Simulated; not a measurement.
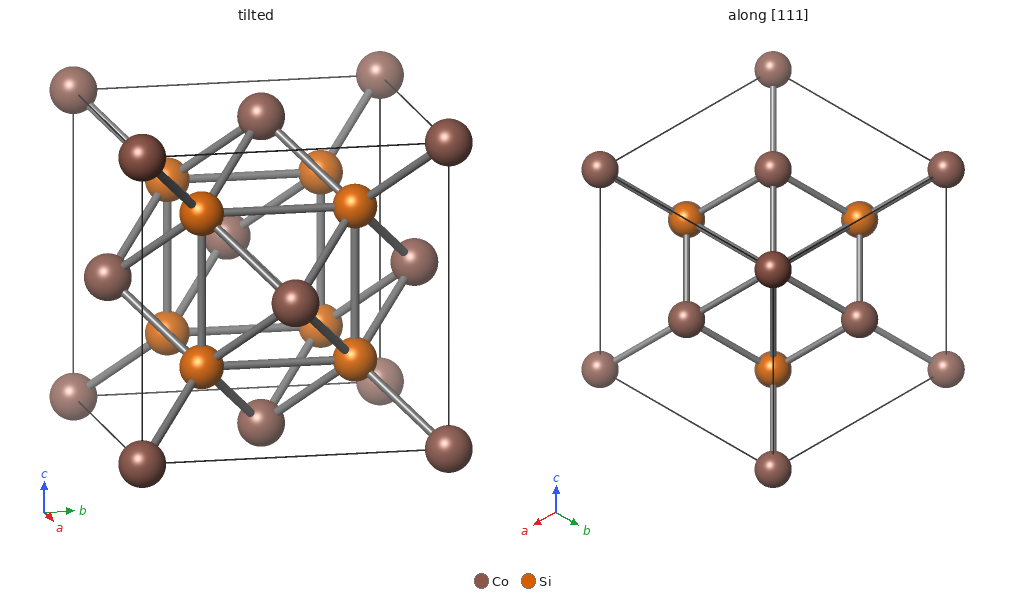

We look at a ball-and-stick model of the crystal slightly off an axis and along [111]. The conventional unit cell is outlined; an atom on or near a face, edge or corner is repeated at each equivalent position.

Describe the crystal.

The structure is one of CoSi$_{2}$. The structure has Fm-3m (No. 225) symmetry and a face-centred cubic lattice. The arrangement is known as fluorite (CaF₂ type). It has 12 atoms to the cell (4 Co, 8 Si). About every Co there are eight Si in a cubic arrangement. The neighbours of Si are six Si and four Co. The bonds build a three-dimensional framework.

The cell started as a structure as deposited in the Crystallography Open Database. The cell was then strained or its atoms displaced on purpose. It was run through an electronic-structure code as a DFT input.

At this level of theory the cell isn't at rest (compressed, at 140 GPa), so its distances can differ from those at equilibrium, the more so the softer the solid.

Timing: the run behind this (3 atoms in its input) needed 16 s of wall time on 2 threads of Arm Neoverse V1, with a peak memory of 0.64 GiB. The host was shared with other jobs. The program was a development build.
